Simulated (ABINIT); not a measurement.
# BaS (Fm-3m): a self-consistent loop beyond G0W0, cycle by cycle

Wanted: G0W0 and self-consistent gaps of BaS (Fm-3m), with the cost of the cycles.

Calculated with ABINIT 10.8.3; LDA and many-body steps on it, plane waves.

**1. Starting point**

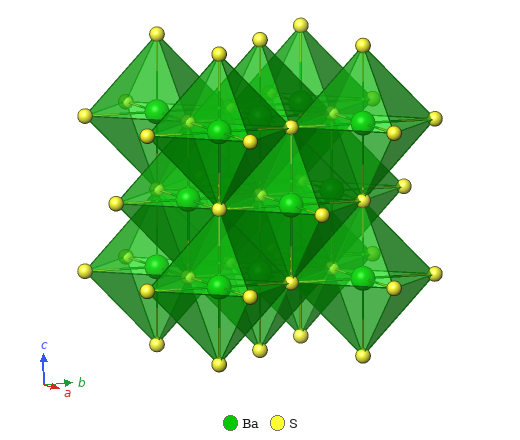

The cell as given, slightly off an axis (barium green, sulfur yellow). This picture shows the conventional cell, with its axes. Some periodic images of atoms are drawn too.

The cell and positions come from the Crystallography Open Database and are kept as given unless a step says otherwise. Spin-orbit coupling is left out unless a step names it.

**2. Empty states on the mesh, 4×4×4 mesh, 59 bands**

This step: ABINIT 10.8.3; DFT, LDA, plane waves, norm-conserving pseudopotentials.

The sums over transitions need many empty states on a uniform mesh; this step solves for them.

The input, run.abi:

```
acell 3*1.0 Angstrom
rprim 
  0.000000000000 3.193750000000 3.193750000000
  3.193750000000 0.000000000000 3.193750000000
  3.193750000000 3.193750000000 0.000000000000
ntypat 2
znucl 56 16
natom 2
typat 1 2
xred 
  0.000000000000 0.000000000000 0.000000000000
  0.500000000000 0.500000000000 0.500000000000
pp_dirpath "pseudos"
pseudos "Ba.upf, S.upf"
ecut 21
ngkpt 4 4 4
nshiftk 1
shiftk 0 0 0
kptopt 1
chksymbreak 0
irdden 1
istwfk *1
nband 59
prtvol 0
optdriver 6
gwr_task "HDIAGO"
paral_kgb 0
occopt 1
indata_prefix "in"
outdata_prefix "out"
tmpdata_prefix "tmp"
```

On the command line:

```sh
> OMP_NUM_THREADS=1 mpirun -n 4 abinit run.abi > log
```

What it wrote:

```text
.Version 10.8.3 of ABINIT. v10.8.2 released Aug 2026.

 Symmetries : space group Fm -3 m (#225); Bravais cF (face-center cubic)
[... echo of the input left out ...]
== DATASET  1 ==================================================================
-   mpi_nproc: 4, omp_nthreads: 1 (-1 if OMP is not activated)

--- !DatasetInfo
iteration_state: {dtset: 1, }
dimensions: {natom: 2, nkpt: 8, mband: 59, nsppol: 1, nspinor: 1, nspden: 1, mpw: 2085, }
cutoff_energies: {ecut:  21.0, pawecutdg:  -1.0, }
[...]
Indirect band gap semiconductor
 Fundamental gap:     1.948 (eV)
   VBM:     3.496 (eV) at k: [ 0.0000E+00,  0.0000E+00,  0.0000E+00]
   CBM:     5.444 (eV) at k: [ 5.0000E-01,  5.0000E-01,  0.0000E+00]
 Direct gap:         2.079 (eV) at k: [ 5.0000E-01,  5.0000E-01,  0.0000E+00]

== END DATASET(S) ==============================================================
================================================================================

 -outvars: echo values of variables after computation  --------
           etotal      0.0000000000E+00
            nband          59
             nkpt           8
          spgroup         225
 [... the other variables as echoed above ...]

 Calculation completed.
```

The job ended after 29 s (4 MPI ranks of Arm Neoverse N1, shared host; peak memory 1.1 GiB; 1.9 min of CPU time).

This step gave:

```
gap                                                           : 1.948 eV
k of the valence top                                          : 0, 0, 0
k of the conduction bottom                                    : 0.5, 0.5, 0
least direct gap                                              : 2.079 eV
k points computed                                             : 8
lowest point of the top converged band, above the valence top : 35.06 eV
```

On this mesh the gap is 1.948 eV.

The density comes from a self-consistent run that is not shown.

**3. Screening, 4×4×4 mesh, 51 bands, screening to 106.1 eV**

The RPA dielectric matrix is built and inverted for each q.

This step: RPA screening on LDA, plane waves, norm-conserving pseudopotentials.

run.abi: that of step 2 with these lines changed.

```diff
@@ -20,10 +20,11 @@
 chksymbreak 0
-irdden 1
 istwfk *1
-nband 59
-prtvol 0
-optdriver 6
-gwr_task "HDIAGO"
-paral_kgb 0
 occopt 1
+irdwfk 1
+optdriver 3
+nband 51
+ecuteps 3.9
+inclvkb 2
+awtr 1
+symchi 1
 indata_prefix "in"
```

What it wrote:

```text
.Version 10.8.3 of ABINIT. v10.8.2 released Aug 2026.

 Symmetries : space group Fm -3 m (#225); Bravais cF (face-center cubic)
[... echo of the input left out ...]
== DATASET  1 ==================================================================
-   mpi_nproc: 4, omp_nthreads: 1 (-1 if OMP is not activated)

--- !DatasetInfo
iteration_state: {dtset: 1, }
dimensions: {natom: 2, nkpt: 8, mband: 51, nsppol: 1, nspinor: 1, nspden: 1, mpw: 2085, }
cutoff_energies: {ecut:  21.0, pawecutdg:  -1.0, }
electrons: {nelect:   1.60000000E+01, charge:   0.00000000E+00, occopt:   1.00000000E+00, tsmear:   1.00000000E-02, }

 SCREENING: Calculation of the susceptibility and dielectric matrices

 Based on a program developped by R.W. Godby, V. Olevano, G. Onida, and L. Reining.
 Incorporated in ABINIT by V. Olevano, G.-M. Rignanese, and M. Torrent.
.Using double precision arithmetic ; gwpc =  8

[... cell and pseudopotentials left out ...]
--------------------------------------------------------------------------------

 ==== K-mesh for the wavefunctions ====
 Number of points in the irreducible wedge :     8
[... list of points left out ...]
 Together with 48 symmetry operations and time-reversal symmetry
 yields    64 points in the full Brillouin Zone.

 ==== Q-mesh for the screening function ====
 Number of points in the irreducible wedge :     8
[... list of points left out ...]
 Together with 48 symmetry operations and time-reversal symmetry
 yields    64 points in the full Brillouin Zone.

 setmesh: FFT mesh size selected  =    25x   25x   25
          total number of points  =        15625

 vcoul_init : cutoff-mode = AUXILIARY_FUNCTION
 q-points for optical limit:   1
     1)      0.000010    0.000020    0.000030

- screening: taking advantage of time-reversal symmetry
- Maximum band index for partially occupied states nbvw = 8
- Remaining bands to be divided among processors   nbcw = 43
- Number of bands treated by each node ~10

 Number of electrons calculated from density =   16.0000; Expected =   16.0000
 average of density, n =  0.036391
 r_s =    1.8720
 omega_plasma =   18.4014 [eV]

 calculating chi0 at frequencies [eV] :
  1    0.000000E+00    0.000000E+00
  2    0.000000E+00    1.840140E+01

--------------------------------------------------------------------------------
  q-point number  1        q = ( 0.000000, 0.000000, 0.000000) [r.l.u.]
--------------------------------------------------------------------------------
[... chi0 elements left out ...]
 For q-point:  0.000010 0.000020 0.000030
  dielectric constant =   5.1294
  dielectric constant without local fields =   6.0215

  Average fulfillment of the sum rule on Im[epsilon] for q-point    1 :     67.69  [%]
[... wings left out ...]
  q-point number  2        q = ( 0.250000, 0.000000, 0.000000) [r.l.u.]
--------------------------------------------------------------------------------
[... chi0 elements left out ...]
  Average fulfillment of the sum rule on Im[epsilon] for q-point    2 :     86.51  [%]

 [... 6 further q-points ...]
```

It took 16 s on 4 MPI ranks; peak memory 0.46 GiB; 62 s of CPU time.

Numbers from this step:

* ε∞ with local fields, on this mesh, along the program's q direction: 5.129
* the same without local fields: 6.021
* plasma frequency: 18.40 eV
* plane waves in the screening matrix: 169

Local fields lower ε∞ by 15 %.

**4. G0W0**

The self-energy is evaluated for the states that the input lists, and the levels follow from it, in one-shot runs by the linearised quasiparticle equation.

This step: G0W0 on LDA, plane waves, norm-conserving pseudopotentials.

run.abi: that of step 3 with these lines changed.

```diff
@@ -23,8 +23,17 @@
 irdwfk 1
-optdriver 3
+optdriver 4
 nband 51
+gwcalctyp 0
+ecutsigx 21
+symsigma 1
+nkptgw 2
+kptgw 
+  0.0000000000 0.0000000000 0.0000000000
+  0.5000000000 0.5000000000 0.0000000000
+bdgw 
+  6 12
+  7 10
 ecuteps 3.9
-inclvkb 2
-awtr 1
-symchi 1
+irdscr 1
+ppmodel 1
 indata_prefix "in"
```

What it wrote:

```text
.Version 10.8.3 of ABINIT. v10.8.2 released Aug 2026.

 Symmetries : space group Fm -3 m (#225); Bravais cF (face-center cubic)
[... echo of the input left out ...]
== DATASET  1 ==================================================================
-   mpi_nproc: 4, omp_nthreads: 1 (-1 if OMP is not activated)

--- !DatasetInfo
iteration_state: {dtset: 1, }
dimensions: {natom: 2, nkpt: 8, mband: 51, nsppol: 1, nspinor: 1, nspden: 1, mpw: 2085, }
cutoff_energies: {ecut:  21.0, pawecutdg:  -1.0, }
electrons: {nelect:   1.60000000E+01, charge:   0.00000000E+00, occopt:   1.00000000E+00, tsmear:   1.00000000E-02, }

 SIGMA: Calculation of the GW corrections

 Based on a program developped by R.W. Godby, V. Olevano, G. Onida, and L. Reining.
 Incorporated in ABINIT by V. Olevano, G.-M. Rignanese, and M. Torrent.
.Using double precision arithmetic ; gwpc =  8

[... cell and pseudopotentials left out ...]
--------------------------------------------------------------------------------

 ==== K-mesh for the wavefunctions ====
 Number of points in the irreducible wedge :     8
[... list of points left out ...]
 Together with 48 symmetry operations and time-reversal symmetry
 yields    64 points in the full Brillouin Zone.

 ==== Q-mesh for screening function ====
 Number of points in the irreducible wedge :     8
[... list of points left out ...]
 Together with 48 symmetry operations and time-reversal symmetry
 yields    64 points in the full Brillouin Zone.

 vcoul_init : cutoff-mode = AUXILIARY_FUNCTION
 q-points for optical limit:   1
     1)      0.000010    0.000020    0.000030
 setmesh: FFT mesh size selected  =    36x   36x   36
          total number of points  =        46656

 Number of electrons calculated from density =   16.0000; Expected =   16.0000
 average of density, n =  0.036391
 r_s =    1.8720
 omega_plasma =   18.4014 [eV]

 === KS Band Gaps ===
  >>>> For spin  1
   Minimum direct gap =   2.0788 [eV], located at k-point      :   0.5000  0.5000  0.0000
   Fundamental gap    =   1.9480 [eV], Top of valence bands at :   0.0000  0.0000  0.0000
                                       Bottom of conduction at :   0.5000  0.5000  0.0000
 SIGMA fundamental parameters:
 PLASMON POLE MODEL  1
 number of plane-waves for SigmaX                 2085
 number of plane-waves for SigmaC and W            169
 number of plane-waves for wavefunctions          2085
 number of bands                                    51
 number of independent spin polarizations            1
 number of spinorial components                      1
 number of k-points in IBZ                           8
 number of q-points in IBZ                           8
 number of symmetry operations                      48
 number of k-points in BZ                           64
 number of q-points in BZ                           64
 number of frequencies for dSigma/dE                 9
 frequency step for dSigma/dE [eV]                0.25
 number of omega for Sigma on real axis              0
 max omega for Sigma on real axis  [eV]           0.00
 zcut for avoiding poles [eV]                     0.10

 EPSILON^-1 parameters (SCR file):
 dimension of the eps^-1 matrix on file            169
 dimension of the eps^-1 matrix used               169
 number of plane-waves for wavefunctions          2085
 number of bands                                    51
 number of q-points in IBZ                           8
 number of frequencies                               2
 number of real frequencies                          1
 number of imag frequencies                          1

 matrix elements of self-energy operator (all in [eV])

 Perturbative Calculation

--- !SelfEnergy_ee
iteration_state: {dtset: 1, }
kpoint     : [   0.000,    0.000,    0.000, ]
spin       : 1
KS_gap     :    3.322
QP_gap     :    4.731
Delta_QP_KS:    1.409
data: !SigmaeeData |
     Band     E0 <VxcDFT>   SigX SigC(E0)      Z dSigC/dE  Sig(E)    E-E0       E
        6   3.496 -12.514 -15.654   2.308   0.770  -0.299 -13.155  -0.640   2.856
        7   3.496 -12.514 -15.654   2.308   0.770  -0.299 -13.155  -0.640   2.856
        8   3.496 -12.514 -15.654   2.308   0.770  -0.299 -13.155  -0.640   2.856
        9   6.819  -8.443  -4.101  -3.405   0.820  -0.219  -7.674   0.769   7.588
       10   7.243  -9.197  -4.489  -3.464   0.821  -0.218  -8.176   1.021   8.264
       11   7.243  -9.197  -4.489  -3.464   0.821  -0.218  -8.176   1.021   8.264
       12   7.243  -9.197  -4.489  -3.464   0.821  -0.218  -8.176   1.021   8.264

--- !SelfEnergy_ee
iteration_state: {dtset: 1, }
kpoint     : [   0.500,    0.500,    0.000, ]
spin       : 1
KS_gap     :    2.079
QP_gap     :    3.538
Delta_QP_KS:    1.459
data: !SigmaeeData |
     Band     E0 <VxcDFT>   SigX SigC(E0)      Z dSigC/dE  Sig(E)    E-E0       E
        7   3.366 -12.450 -15.646   2.347   0.772  -0.296 -13.105  -0.655   2.710
        8   3.366 -12.450 -15.646   2.347   0.772  -0.296 -13.105  -0.655   2.710
        9   5.444  -8.311  -4.177  -3.158   0.824  -0.214  -7.507   0.804   6.248
       10   9.358 -10.044  -4.958  -3.708   0.814  -0.229  -8.922   1.122  10.480

== END DATASET(S) ==============================================================
================================================================================

 -outvars: echo values of variables after computation  --------
           etotal      0.0000000000E+00
            nband          51
             nkpt           8
          spgroup         225
 [... the other variables as echoed above ...]

 Calculation completed.
```

Elapsed: 7.3 s, on 4 MPI ranks; peak memory 0.49 GiB; 29 s of CPU time.

Numbers from this step:

```yaml
g0w0_gap_on_the_points_computed: 3.392 eV
starting_gap_on_the_mesh: 1.948 eV
k_of_the_valence_top: 0, 0, 0
k_of_the_conduction_bottom: 0.5, 0.5, 0
z_at_the_valence_top: 0.77
z_at_the_conduction_bottom: 0.824
least_direct_g0w0_gap_on_the_computed_points: 3.538 eV
```

The gap on the mesh goes from 1.95 eV to 3.39 eV, a correction of +1.44 eV.

**5. evGW0, cycle 1**

This step: evGW0 on LDA, plane waves, norm-conserving pseudopotentials.

run.abi: that of step 4 with these lines changed.

```diff
@@ -25,12 +25,24 @@
 nband 51
-gwcalctyp 0
+gwcalctyp 10
 ecutsigx 21
 symsigma 1
-nkptgw 2
+nkptgw 8
 kptgw 
   0.0000000000 0.0000000000 0.0000000000
+  0.2500000000 0.0000000000 0.0000000000
+  0.5000000000 0.0000000000 0.0000000000
+  0.2500000000 0.2500000000 0.0000000000
+  0.5000000000 0.2500000000 0.0000000000
+  -0.2500000000 0.2500000000 0.0000000000
   0.5000000000 0.5000000000 0.0000000000
+  -0.2500000000 0.5000000000 0.2500000000
 bdgw 
-  6 12
-  7 10
+  1 14
+  1 14
+  1 14
+  1 14
+  1 14
+  1 14
+  1 14
+  1 14
 ecuteps 3.9
```

What it wrote:

```text
.Version 10.8.3 of ABINIT. v10.8.2 released Aug 2026.

 Symmetries : space group Fm -3 m (#225); Bravais cF (face-center cubic)
[... echo of the input left out ...]
== DATASET  1 ==================================================================
-   mpi_nproc: 4, omp_nthreads: 1 (-1 if OMP is not activated)

--- !DatasetInfo
iteration_state: {dtset: 1, }
dimensions: {natom: 2, nkpt: 8, mband: 51, nsppol: 1, nspinor: 1, nspden: 1, mpw: 2085, }
cutoff_energies: {ecut:  21.0, pawecutdg:  -1.0, }
electrons: {nelect:   1.60000000E+01, charge:   0.00000000E+00, occopt:   1.00000000E+00, tsmear:   1.00000000E-02, }

 SIGMA: Calculation of the GW corrections

 Based on a program developped by R.W. Godby, V. Olevano, G. Onida, and L. Reining.
 Incorporated in ABINIT by V. Olevano, G.-M. Rignanese, and M. Torrent.
.Using double precision arithmetic ; gwpc =  8

[... cell and pseudopotentials left out ...]
--------------------------------------------------------------------------------

 ==== K-mesh for the wavefunctions ====
 Number of points in the irreducible wedge :     8
[... list of points left out ...]
 Together with 48 symmetry operations and time-reversal symmetry
 yields    64 points in the full Brillouin Zone.

 ==== Q-mesh for screening function ====
 Number of points in the irreducible wedge :     8
[... list of points left out ...]
 Together with 48 symmetry operations and time-reversal symmetry
 yields    64 points in the full Brillouin Zone.

 vcoul_init : cutoff-mode = AUXILIARY_FUNCTION
 q-points for optical limit:   1
     1)      0.000010    0.000020    0.000030
 setmesh: FFT mesh size selected  =    36x   36x   36
          total number of points  =        46656

 Number of electrons calculated from density =   16.0000; Expected =   16.0000
[...]
QP_gap     :    3.538
Delta_QP_KS:    1.459
data: !SigmaeeData |
     Band     E_DFT   <VxcDFT>   E(N-1)  <Hhartree>   SigX  SigC[E(N-1)]    Z     dSigC/dE  Sig[E(N)]  DeltaE  E(N)_pert E(N)_diago
[...]
--- !SelfEnergy_ee
iteration_state: {dtset: 1, }
kpoint     : [  -0.250,    0.500,    0.250, ]
spin       : 1
KS_gap     :    4.632
QP_gap     :    6.209
Delta_QP_KS:    1.576
data: !SigmaeeData |
     Band     E_DFT   <VxcDFT>   E(N-1)  <Hhartree>   SigX  SigC[E(N-1)]    Z     dSigC/dE  Sig[E(N)]  DeltaE  E(N)_pert E(N)_diago
[...]
13    10.981   -10.908    10.981    21.889    -5.113    -4.086     0.807    -0.239    -9.529     1.380    12.360    12.690
       14    12.892   -11.406    12.892    24.298    -5.596    -4.229     0.787    -0.270   -10.161     1.245    14.137    14.473

 New Fermi energy :        1.669397E-01 Ha ,    4.542659E+00 eV
 New Exchange energy :    -5.438998E+00 Ha ,   -1.480027E+02 eV

 === QP Band Gaps ===
  >>>> For spin  1
   Minimum direct gap =   3.9035 [eV], located at k-point      :   0.5000  0.5000  0.0000
   Fundamental gap    =   3.7549 [eV], Top of valence bands at :   0.0000  0.0000  0.0000
                                       Bottom of conduction at :   0.5000  0.5000  0.0000

 writing QP data on file : out_QPS

 Convergence of QP corrections
 >>>>> For spin  1 <<<<<
.  kptgw no:  1; Maximum DeltaE = (   1.176   0.000) for band index: 14
.  kptgw no:  2; Maximum DeltaE = (   1.222   0.001) for band index: 14
.  kptgw no:  3; Maximum DeltaE = (   1.207   0.005) for band index: 12
[...]
.  kptgw no:  7; Maximum DeltaE = (   1.369   0.021) for band index: 12
.  kptgw no:  8; Maximum DeltaE = (   1.380  -0.000) for band index: 13

== END DATASET(S) ==============================================================
================================================================================

 -outvars: echo values of variables after computation  --------
           etotal      0.0000000000E+00
            nband          51
             nkpt           8
          spgroup         225
 [... the other variables as echoed above ...]

 Calculation completed.
```

The job ended after 83 s (4 MPI ranks; peak memory 0.81 GiB; 5.5 min of CPU time).

Numbers from this step:

```
quasiparticle gap on the mesh                         : 3.755 eV
gap of the density functional on the mesh             : 1.948 eV
k of the valence top                                  : 0, 0, 0
k of the conduction bottom                            : 0.5, 0.5, 0
Z at the valence top                                  : 0.77
Z at the conduction bottom                            : 0.824
least direct quasiparticle gap on the computed points : 3.903 eV
```

Against G0W0 in ABINIT (4×4×4 mesh, 51 bands, screening to 106.1 eV, Godby-Needs plasmon pole), the gap moves by +0.363 eV. This first cycle still uses the starting levels; it takes the full correction, at all points of the mesh, and its linearised value is 3.392 eV.

**6. evGW0, cycle 2**

The corrected levels of the last cycle go back in.

run.abi: that of step 5 with these lines changed.

```diff
@@ -50,2 +50,3 @@
 ppmodel 1
+irdqps 1
 indata_prefix "in"
```

What it wrote:

```text
.Version 10.8.3 of ABINIT. v10.8.2 released Aug 2026.

 Symmetries : space group Fm -3 m (#225); Bravais cF (face-center cubic)
[... echo of the input left out ...]
== DATASET  1 ==================================================================
-   mpi_nproc: 4, omp_nthreads: 1 (-1 if OMP is not activated)

--- !DatasetInfo
iteration_state: {dtset: 1, }
dimensions: {natom: 2, nkpt: 8, mband: 51, nsppol: 1, nspinor: 1, nspden: 1, mpw: 2085, }
cutoff_energies: {ecut:  21.0, pawecutdg:  -1.0, }
[...]
.  kptgw no:  3; Maximum DeltaE = (  -1.076   2.370) for band index:  1
[...]
.  kptgw no:  7; Maximum DeltaE = (  -0.757   1.192) for band index:  1
.  kptgw no:  8; Maximum DeltaE = (  -0.791   1.693) for band index:  1

== END DATASET(S) ==============================================================
================================================================================

 -outvars: echo values of variables after computation  --------
           etotal      0.0000000000E+00
            nband          51
             nkpt           8
          spgroup         225
 [... the other variables as echoed above ...]

 Calculation completed.
```

It took 82 s on 4 MPI ranks; peak memory 0.81 GiB.

Numbers from this step:

| Property | Result |
| --- | --- |
| quasiparticle gap on the mesh | 3.614 eV |
| gap of the density functional on the mesh | 1.948 eV |
| k of the valence top | 0, 0, 0 |
| k of the conduction bottom | 0.5, 0.5, 0 |
| least direct quasiparticle gap on the computed points | 3.761 eV |

Against the cycle before, the gap moves by −0.141 eV.

(Part 1 of 3 ends here.)

[Paths, hosts, dates, memory and timing lines, banners, echoed tables and standing remarks are left out of the program output.]

[Logs are printed without paths, hosts, clocks, repeated set-up lines and the standing remarks that a program may print on its own settings, such as how far it seeks lower states.]

[Runs of the session that timed out or met a known fault of the program may be left out.]

[Hosts, paths, dates, database ids (printed as entryN), source tags and the programs' standing remarks are cut or masked in the printed files.]

[G0W0 gaps are taken among the corrected bands and points alone; a level outside them can change the order at an edge.]

[Where the unnamed code stands beside ABINIT at settings called matched, ABINIT's density can come from a denser mesh and the files from another edition; pairs whose starting gaps differed by over 0.03 eV were left out, so agreement reads better than it is.]
